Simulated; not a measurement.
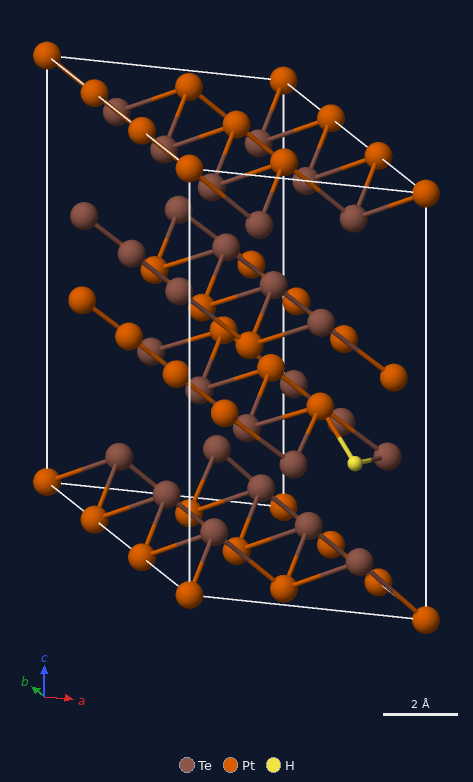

Figure 1. The input geometry (ball-and-stick view of the cell of the calculation, seen slightly off an axis). An atom can appear more than once, as a periodic image.

# Geometry relaxation, with input and output: Pt18Te24H (part 1 of 3)

System: Pt18Te24H (defect cell, 43 atoms in the cell).
Method: DFT PBE, scalar-relativistic, plane waves, PAW, spin-polarised.

The structure derives from an entry of the Crystallography Open Database.

## Input file
```yaml
crystal:
  lattice:
    - [0.0, -6.907419, 1.0e-06]
    - [-11.964, 0.0, 0.0]
    - [0.0, 2.302473, -11.796667]
  atoms:
    - { symbol: Te, position: [0.557, 0.666667, 0.671] }
    - { symbol: Te, position: [0.057, 0.833333, 0.671] }
    - { symbol: Te, position: [0.557, 0.333333, 0.671] }
    - { symbol: Te, position: [0.057, 0.5, 0.671] }
    - { symbol: Te, position: [0.557, 0.0, 0.671] }
    - { symbol: Te, position: [0.057, 0.166667, 0.671] }
    - { symbol: Te, position: [0.443, 0.666667, 0.329] }
    - { symbol: Te, position: [0.943, 0.833333, 0.329] }
    - { symbol: Te, position: [0.443, 0.333333, 0.329] }
    - { symbol: Te, position: [0.943, 0.5, 0.329] }
    - { symbol: Te, position: [0.4416214676, 0.0023926333, 0.3309713872], spin: 0.5 }
    - { symbol: Te, position: [0.9384928176, 0.1676197303, 0.3353411227], spin: 0.5 }
    - { symbol: Te, position: [0.705, 0.666667, 0.115] }
    - { symbol: Te, position: [0.205, 0.833333, 0.115] }
    - { symbol: Te, position: [0.705, 0.333333, 0.115] }
    - { symbol: Te, position: [0.205, 0.5, 0.115] }
    - { symbol: Te, position: [0.7173765829, -0.0025634447, 0.1199495901] }
    - { symbol: Te, position: [0.205, 0.166667, 0.115] }
    - { symbol: Te, position: [0.295, 0.666667, 0.885] }
    - { symbol: Te, position: [0.795, 0.833333, 0.885] }
    - { symbol: Te, position: [0.295, 0.333333, 0.885] }
    - { symbol: Te, position: [0.795, 0.5, 0.885] }
    - { symbol: Te, position: [0.295, 0.0, 0.885] }
    - { symbol: Te, position: [0.795, 0.166667, 0.885] }
    - { symbol: Pt, position: [0.0, 0.666667, 0.0] }
    - { symbol: Pt, position: [0.5, 0.833333, 0.0] }
    - { symbol: Pt, position: [0.0, 0.333333, 0.0] }
    - { symbol: Pt, position: [0.5, 0.5, 0.0] }
    - { symbol: Pt, position: [0.0, 0.0, 0.0] }
    - { symbol: Pt, position: [0.5, 0.166667, 0.0] }
    - { symbol: Pt, position: [0.854, 0.666667, 0.562] }
    - { symbol: Pt, position: [0.354, 0.833333, 0.562] }
    - { symbol: Pt, position: [0.854, 0.333333, 0.562] }
    - { symbol: Pt, position: [0.354, 0.5, 0.562] }
    - { symbol: Pt, position: [0.8609640204, -0.005418016, 0.5617958989] }
    - { symbol: Pt, position: [0.354, 0.166667, 0.562] }
    - { symbol: Pt, position: [0.146, 0.666667, 0.438] }
    - { symbol: Pt, position: [0.646, 0.833333, 0.438] }
    - { symbol: Pt, position: [0.146, 0.333333, 0.438] }
    - { symbol: Pt, position: [0.646, 0.5, 0.438] }
    - { symbol: Pt, position: [0.1471099569, -0.0026831962, 0.435351027] }
    - { symbol: Pt, position: [0.6512312101, 0.1630880941, 0.4371864924], spin: 0.5 }
    - { symbol: H, position: [0.7505038529, 0.0836359303, 0.3300370865], spin: 0.5 }
magnetization:
  spin_polarized: true
basis:
  ecutwfc: 420
  fft_grid_basis: typed
kpoints:
  mp_grid: { grid: [2, 1, 1] }
hamiltonian:
  xc: pbe
  pseudopotentials: { kind: paw }
scf:
  occupations: { method: gaussian, width: 0.05 }
output:
  forces: true
  stress: false
  eigenvalues: false
  bader: false
  write_density: false
  volumetric_format: npy
  populations: true
relax:
  adjacent_minimum: "off"
  max_steps: 30
  f_tol: 0.05
```

Command:
```bash
dft run input.yaml --threads 8 --pin off --max-ram 16384MiB --backend cpu --events-out ev --progress --plain --runs-dir out
```

## What the program printed
```
settings of this run that can trade accuracy for cost: output.eigenvalues: false. Do not mix this run's numbers with those of runs without the same settings; the input reference describes each key
Engine: dft, aarch64-unknown-linux-gnu
Pseudopotentials: kind: paw
Pseudopotential: Te, paw, valence charge 16, recommended cutoff 420 eV (normal), Te.paw
Pseudopotential: Pt, paw, valence charge 18, recommended cutoff 420 eV (normal), Pt.paw
Pseudopotential: H, paw, valence charge 1, recommended cutoff 420 eV (normal), H.paw
Functional definition: PBE
  parameter kappa = 0.804
  parameter beta = 0.06672455060314922
  exchange = pbe_x(kappa = kappa, mu = beta*pi^2/3)
  correlation = pbe_c(beta = beta)
Crystal: 43 atoms, lattice volume = 974.881 Å³
Basis set: ecut = 420 eV, 19017 PW (Γ), exchange–correlation on 96×160×162 points (8 copies of the dense FFT grid, shifted against one another)
Bands: 427, of which v1, the nominal top of the filled ones, is band 355 counted from 1 (354 counted from 0)
Symmetry: 1 space group operations
Space group: P1 (ITA 1), of the structure as read, at distance tolerance 9.9e-5 Å
Magnetic group: BNS 1.1 (UNI 1), of the structure as read, at distance tolerance 9.9e-5 Å
k-points: 2
Non-local potential: Te, projectors of the file, l = 0: 2, l = 1: 2, l = 2: 2, l = 3: 2
Non-local potential: Pt, projectors of the file, l = 0: 3, l = 1: 2, l = 2: 2, l = 3: 1
Non-local potential: H, projectors of the file, l = 0: 2, l = 1: 1
PAW form: soft (Blöchl's): semilocal exchange-correlation on the pseudo side does not see the compensation charge
PAW one-centre angular grid: Te, 590 points (default); XC on 64 Gauss nodes
PAW one-centre angular grid: Pt, 590 points (default); XC on 64 Gauss nodes
PAW one-centre angular grid: H, 110 points (default); XC on 64 Gauss nodes
Initial density: superposition of atomic densities (chi_scale 0.1, normalization cell)
Starting moments: Σ|m| = 2 μB on 4 of 43 sites
Initial wavefunctions: pseudopotential atomic-orbital guess
Functional: x = pbe(κ = 0.804, μ = 0.2195149727645171), c = pbe(β = 0.06672455060314922)
SCF iter   1: F=—  HF=-392966.349762 eV  |F-HF|=—  |Δ(HF+E_count)|=         —  Δρ=2.87e-2 (↑2.87e-2 ↓2.87e-2)  dr2=2.72e1  dr2_m=1.52e-1  M=0.432 μB ∫|m|=0.802 μB  β_m=0.30  ethr=3.10e-3  ⟨swp⟩=6.0  Hψ=6319  notcnv=0  defer=25
Mixer restart at iter 1: flushing history
preconditioner: auto → Kerker (q_TF=auto, 2.587 Å⁻¹)  [metal: Δε(μ)=0.076 eV  Ē_g=8.739 eV  σ=0.050 eV  W_gap=0.49  n_scr=276 (ndim 8)  ℏωp=21.4 eV  f_vac=0.004  D(μ)=15.39/eV (n_scr^D=84)]
spin=Collinear: Kerker preconditioning applied to the charge; magnetization (m = ρ↑ − ρ↓) channel mixes plain (no charge-response kernel on spin).
SCF iter   2: F=—  HF=-392962.812530 eV  |F-HF|=—  |Δ(HF+E_count)|=    3.54e0  Δρ=1.80e-2 (↑1.79e-2 ↓1.80e-2)  dr2=1.00e1  dr2_m=9.27e-2  M=0.393 μB ∫|m|=0.687 μB  β_m=0.49  ethr=3.10e-3  ⟨swp⟩=2.0  Hψ=1996  notcnv=0  defer=235
SCF iter   3: F=—  HF=-392961.484440 eV  |F-HF|=—  |Δ(HF+E_count)|=    1.33e0  Δρ=5.94e-3 (↑5.84e-3 ↓5.94e-3)  dr2=2.95e0  dr2_m=1.87e-2  M=0.283 μB ∫|m|=0.433 μB  β_m=0.74  ethr=1.41e-3  ⟨swp⟩=2.0  Hψ=2256  notcnv=0  defer=254
SCF iter   4: F=—  HF=-392961.249923 eV  |F-HF|=—  |Δ(HF+E_count)|=   2.35e-1  Δρ=1.64e-3 (↑1.64e-3 ↓1.62e-3)  dr2=3.52e-1  dr2_m=4.54e-4  M=0.103 μB ∫|m|=0.151 μB  β_m=0.76  ethr=4.16e-4  ⟨swp⟩=2.0  Hψ=2278  notcnv=0  defer=254
SCF iter   5: F=—  HF=-392961.213936 eV  |F-HF|=—  |Δ(HF+E_count)|=   3.60e-2  Δρ=7.55e-4 (↑7.47e-4 ↓7.55e-4)  dr2=1.39e-1  dr2_m=1.16e-4  M=0.042 μB ∫|m|=0.062 μB  β_m=0.80  ethr=4.96e-5  ⟨swp⟩=2.0  Hψ=2197  notcnv=0  defer=254
SCF iter   6: F=—  HF=-392961.207741 eV  |F-HF|=—  |Δ(HF+E_count)|=         —  Δρ=4.24e-4 (↑4.24e-4 ↓4.20e-4)  dr2=1.81e-2  dr2_m=6.39e-5  M=0.010 μB ∫|m|=0.021 μB  β_m=0.80  ethr=1.96e-5  ⟨swp⟩=1.0  Hψ=1708  notcnv=0  defer=254
SCF iter   7: F=—  HF=-392961.206367 eV  |F-HF|=—  |Δ(HF+E_count)|=   1.37e-3  Δρ=2.02e-4 (↑2.02e-4 ↓1.98e-4)  dr2=6.12e-3  dr2_m=7.30e-6  M=0.003 μB ∫|m|=0.009 μB  β_m=0.90  ethr=2.56e-6  ⟨swp⟩=1.2  Hψ=1709  notcnv=0  defer=254
SCF iter   8: F=—  HF=-392961.206150 eV  |F-HF|=—  |Δ(HF+E_count)|=   2.17e-4  Δρ=9.17e-5 (↑8.93e-5 ↓9.17e-5)  dr2=1.03e-3  dr2_m=2.34e-7  M=-0.002 μB ∫|m|=0.003 μB  β_m=0.80  ethr=8.63e-7  ⟨swp⟩=2.0  Hψ=1994  notcnv=0  defer=254
SCF iter   9: F=—  HF=-392961.206095 eV  |F-HF|=—  |Δ(HF+E_count)|=   5.52e-5  Δρ=3.89e-5 (↑3.87e-5 ↓3.89e-5)  dr2=1.81e-4  dr2_m=1.25e-7  M=-0.002 μB ∫|m|=0.003 μB  β_m=0.90  ethr=1.45e-7  ⟨swp⟩=2.0  Hψ=1791  notcnv=0  defer=254
SCF iter  10: F=—  HF=-392961.206089 eV  |F-HF|=—  |Δ(HF+E_count)|=   5.74e-6  Δρ=1.75e-5 (↑1.75e-5 ↓1.73e-5)  dr2=3.85e-5  dr2_m=8.60e-9  M=-0.001 μB ∫|m|=0.001 μB  β_m=0.92  ethr=2.55e-8  ⟨swp⟩=2.0  Hψ=2356  notcnv=0  defer=254
SCF iter  11: F=-392961.206085 eV  HF=-392961.206091 eV  |F-HF|=5.34e-6  |Δ(HF+E_count)|=   1.59e-6  Δρ=8.56e-6 (↑8.52e-6 ↓8.56e-6)  dr2=7.05e-6  dr2_m=2.37e-9  M=-0.000 μB ∫|m|=0.000 μB  ethr=5.42e-9  ⟨swp⟩=1.2  Hψ=3990  notcnv=0
WARN: the starting moments were not kept: the SCF closed with an absolute magnetisation of 3.4e-4 μB, where they sum to 2 μB in size (4 sites). That is at most 0.1 of that sum. Measured as dr2_m measures the in/out step, that magnetisation stands 9.8e-10 eV from none, at or under the dr2_threshold of 6.3e-5 eV: it is no larger than a step whose dr2_m would equal this threshold. The system may hold no moment; this SCF shows only that its start led to no more than that. To try another start: raise the starting moments (crystal.atoms[].spin, magnetization.per_species, magnetization.initial_magnetization, or on a non-collinear deck that types none of these the spinor_matrix: blocks that start its atoms; where the total moment is fixed, keep their sum and leave initial_magnetization as it is; typed ones take the place of any that the run laid by itself, positive ones on a crystal's lanthanoids without a Hubbard term where scf.initial_density.shell_occupations: [] is typed) or, if the notice of its spin-set hold's release reads "site moments contracting" or "site moments show no strong build", lengthen the hold (scf.mixing.spin_hold: { on: { confirm: 4 } }). Each may lead to a state that holds a moment. A second SCF, from the converged charge density, with the starting moments and any scf.initial_density.shell_occupations laid on it anew, would have followed, and was not run: the deck does not ask for one (magnetization.retry_lost_moments is false, the default). To let it run, set magnetization.retry_lost_moments: true and run the deck again, where that key's refused combinations let it; where memory then withholds it, that run's warning says so.
SCF 1 converged in 11 iterations: F = -392961.206085 eV  dr2 = 7.05e-6
  greatest PAW one-centre occupation: 1.000 electrons in one spin orbital (limit 2), on the Pt atom at site 28 (counted from 0), in its partial waves of l = 0
relax step   1: F+E_penalty+E_count = -392961.20608530 eV  Δ(F+E_penalty+E_count) = +0.000e0 eV  max|allowed force component| = 3.924e0 eV/Å  Δτ_max = 0.0000 Å  (11 SCF iters, dr2 threshold 6.25e-5 eV, accepted)
Initial density: handed on by an earlier stage of this run
Starting moments: Σ|m| = 2 μB on 4 of 43 sites; this step starts from the density that it was given
Initial wavefunctions: those handed on with the density
iter 1 solved again at ethr=6.35e-5 eV; its pass at ethr=3.10e-3 eV (dr2=4.50e-1 eV) is discarded
SCF iter   1: F=—  HF=-392962.116625 eV  |F-HF|=—  |Δ(HF+E_count)|=         —  Δρ=4.75e-3 (↑4.34e-3 ↓4.75e-3)  dr2=4.54e-1  dr2_m=4.72e-2  M=-0.001 μB ∫|m|=0.071 μB  β_m=0.30  ethr=6.35e-5  ⟨swp⟩=2.0  Hψ=5915  notcnv=0  defer=254
preconditioner: auto → Resta (q_TF=auto, 2.587 Å⁻¹)  ε∞=6.9  [insulator: Δε(μ)=0.172 eV  Ē_g=8.859 eV  σ=0.050 eV  W_gap=0.98  n_scr=276 (ndim 8)  ℏωp=21.4 eV  f_vac=0.013  D(μ)=1.19/eV (n_scr^D=0)  ε∞_Penn≈6.9]
spin=Collinear: Resta preconditioning applied to the charge; magnetization (m = ρ↑ − ρ↓) channel mixes plain (no charge-response kernel on spin).
SCF iter   2: F=—  HF=-392962.106350 eV  |F-HF|=—  |Δ(HF+E_count)|=   1.03e-2  Δρ=3.41e-3 (↑3.12e-3 ↓3.41e-3)  dr2=1.43e-1  dr2_m=2.45e-2  M=-0.000 μB ∫|m|=0.055 μB  β_m=0.56  ethr=6.35e-5  ⟨swp⟩=1.0  Hψ=1708  notcnv=0  defer=254
SCF iter   3: F=—  HF=-392962.120140 eV  |F-HF|=—  |Δ(HF+E_count)|=   1.38e-2  Δρ=1.01e-3 (↑9.41e-4 ↓1.01e-3)  dr2=4.22e-2  dr2_m=1.61e-3  M=-0.000 μB ∫|m|=0.020 μB  β_m=0.57  ethr=2.02e-5  ⟨swp⟩=2.0  Hψ=2352  notcnv=0  defer=254
SCF iter   4: F=—  HF=-392962.121140 eV  |F-HF|=—  |Δ(HF+E_count)|=   1.00e-3  Δρ=2.31e-4 (↑2.14e-4 ↓2.31e-4)  dr2=2.64e-3  dr2_m=2.27e-5  M=-0.000 μB ∫|m|=0.007 μB  β_m=0.71  ethr=5.95e-6  ⟨swp⟩=2.0  Hψ=1712  notcnv=0  defer=254
SCF iter   5: F=—  HF=-392962.122143 eV  |F-HF|=—  |Δ(HF+E_count)|=   1.00e-3  Δρ=1.06e-4 (↑1.04e-4 ↓1.06e-4)  dr2=8.57e-4  dr2_m=1.48e-6  M=0.000 μB ∫|m|=0.002 μB  β_m=0.72  ethr=3.73e-7  ⟨swp⟩=2.0  Hψ=2982  notcnv=0  defer=254
SCF iter   6: F=—  HF=-392962.122297 eV  |F-HF|=—  |Δ(HF+E_count)|=   1.55e-4  Δρ=4.59e-5 (↑4.49e-5 ↓4.59e-5)  dr2=1.48e-4  dr2_m=2.56e-7  M=0.000 μB ∫|m|=0.000 μB  β_m=0.79  ethr=1.21e-7  ⟨swp⟩=2.0  Hψ=3054  notcnv=0  defer=254
SCF iter   7: F=—  HF=-392962.122349 eV  |F-HF|=—  |Δ(HF+E_count)|=   5.19e-5  Δρ=2.42e-5 (↑2.41e-5 ↓2.42e-5)  dr2=5.52e-5  dr2_m=1.00e-8  M=0.000 μB ∫|m|=0.000 μB  β_m=0.82  ethr=2.09e-8  ⟨swp⟩=2.0  Hψ=2994  notcnv=0  defer=254
SCF iter   8: F=-392962.122336 eV  HF=-392962.122349 eV  |F-HF|=1.32e-5  |Δ(HF+E_count)|=   9.29e-8  Δρ=1.42e-5 (↑1.41e-5 ↓1.42e-5)  dr2=1.62e-5  dr2_m=9.42e-10  M=0.000 μB ∫|m|=0.000 μB  ethr=7.78e-9  ⟨swp⟩=1.0  Hψ=4718  notcnv=0
the starting moments were not kept: the SCF closed with an absolute magnetisation of 3.9e-5 μB, where they sum to 2 μB in size (4 sites). That is at most 0.1 of that sum. Measured as dr2_m measures the in/out step, that magnetisation stands 5.5e-11 eV from none, at or under the dr2_threshold of 1.0e-4 eV: it is no larger than a step whose dr2_m would equal this threshold.
SCF 2 converged in 8 iterations: F = -392962.122336 eV  dr2 = 1.62e-5
[... from here on the iterations of each SCF are left out, up to the last one ...]
relax step   2: F+E_penalty+E_count = -392962.12233605 eV  Δ(F+E_penalty+E_count) = -9.163e-1 eV  max|allowed force component| = 1.011e0 eV/Å  Δτ_max = 0.1903 Å  (8 SCF iters, dr2 threshold 1.00e-4 eV, accepted)
preconditioner: auto → Resta (q_TF=auto, 2.587 Å⁻¹)  ε∞=6.8  [insulator: Δε(μ)=0.162 eV  Ē_g=8.867 eV  σ=0.050 eV  W_gap=0.98  n_scr=276 (ndim 8)  ℏωp=21.4 eV  f_vac=0.013  D(μ)=1.67/eV (n_scr^D=4)  ε∞_Penn≈6.8]
spin=Collinear: Resta preconditioning applied to the charge; magnetization (m = ρ↑ − ρ↓) channel mixes plain (no charge-response kernel on spin).
the starting moments were not kept: the SCF closed with an absolute magnetisation of 7.2e-4 μB, where they sum to 2 μB in size (4 sites). That is at most 0.1 of that sum. Measured as dr2_m measures the in/out step, that magnetisation stands 1.1e-8 eV from none, at or under the dr2_threshold of 6.4e-5 eV: it is no larger than a step whose dr2_m would equal this threshold.
SCF 3 converged in 6 iterations: F = -392962.350442 eV  dr2 = 1.01e-5
```

Timing: the run behind this (43 atoms in its input) took 3.9 min of wall time on 8 threads of Arm Neoverse V2, with a peak memory of 6 GiB. The host was shared, so the time is rough. The program was a development build.
